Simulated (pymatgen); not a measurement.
# C₅H₃I₂N: X-ray and neutron lines compared

C₅H₃I₂N (space group Fmm2, No. 42), a = 6.804 Å, b = 17.011 Å and c = 6.196 Å. The two patterns below are simulations from the same structure, for Cu Kα radiation (1.5418 Å) and neutrons of 1.225 Å (without magnetic scattering). The axis d doesn’t depend on the wavelength, so lines of the same planes stand at the same place.

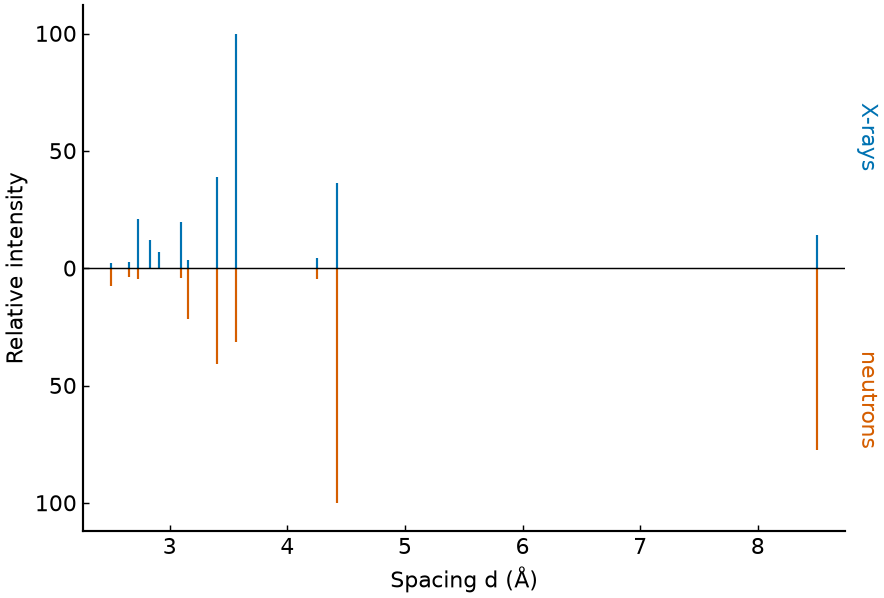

In the range that both cover, (131) (d = 3.563 Å) is the strongest line with X-rays and (111) (d = 4.423 Å) with neutrons. (111) goes from 36 % with X-rays to 100 % with neutrons. (131) goes from 100 % with X-rays to 32 % with neutrons. X-rays scatter from electrons, so I with 53 of them outweighs H with 1, and the atoms' scattering falls off towards small d. Neutrons scatter from nuclei, without such a fall-off, and with scattering lengths that have nothing to do with the number of electrons: 5.3 fm for I, 9.4 fm for N, 6.6 fm for C and −3.7 fm for H. The negative sign of H means a phase opposite to that of the other nuclei. The X-ray pattern was computed with B factors of 0.6 to 1.8 Å², the neutron pattern with the atoms at rest. Both patterns are scaled to their strongest line in the range shown; lines under about 2 % are missing.

Wall times of the underlying runs (pymatgen, H3C5I2N), all on 1 thread of AMD EPYC 9R45 (Zen 5), shared host:

| run | wall time |
| --- | --- |
| X-ray powder pattern | 1.2 s |
| neutron powder pattern | 1.2 s |
